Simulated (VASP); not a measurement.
# CsCu₂I₃: electron bands

CsCu₂I₃ in the orthorhombic space group Cmcm, with a = 10.548 Å, b = 13.172 Å and c = 6.097 Å. These bands were computed with PBEsol and spin–orbit coupling in VASP (3 × 3 × 3 k-points). Dots are the computed points. Zero is the top of the valence band.

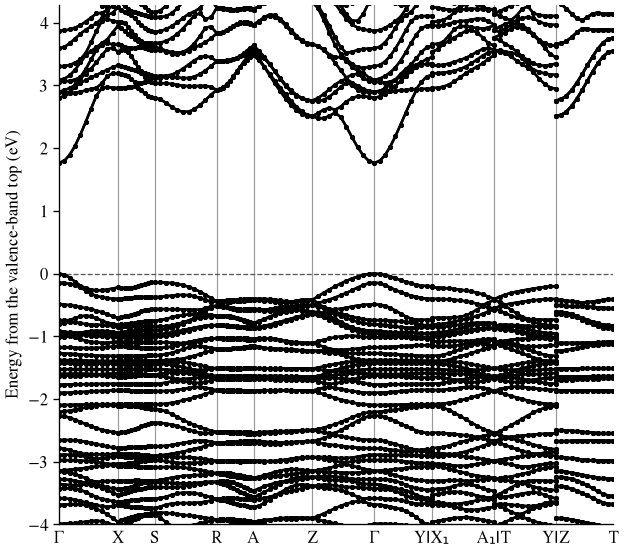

Both band edges lie at Γ on this path. The smallest gap on the path, 1.77 eV, is a vertical one to within 0.01 eV. PBEsol as a rule gives too small a gap, so the measured one is probably larger.

| point | highest filled (eV) | lowest empty (eV) | difference (eV) |
| --- | --- | --- | --- |
| Γ | 0.00 | 1.77 | 1.77 |
| X | −0.22 | 2.96 | 3.18 |
| S | −0.14 | 2.80 | 2.94 |
| R | −0.44 | 2.93 | 3.37 |
| A | −0.40 | 3.48 | 3.88 |
| Z | −0.42 | 2.51 | 2.93 |
| Y | −0.20 | 2.95 | 3.15 |
| X₁ | −0.22 | 2.96 | 3.18 |
| A₁ | −0.40 | 3.48 | 3.88 |

Run time: 13 min on 8 MPI ranks of Intel Xeon 6975P-C (Granite Rapids), shared host (VASP, SCF and bands, PBEsol, spin-orbit, CsCu2I3, 12 atoms, k-mesh 3×3×3, cutoff 400 eV).
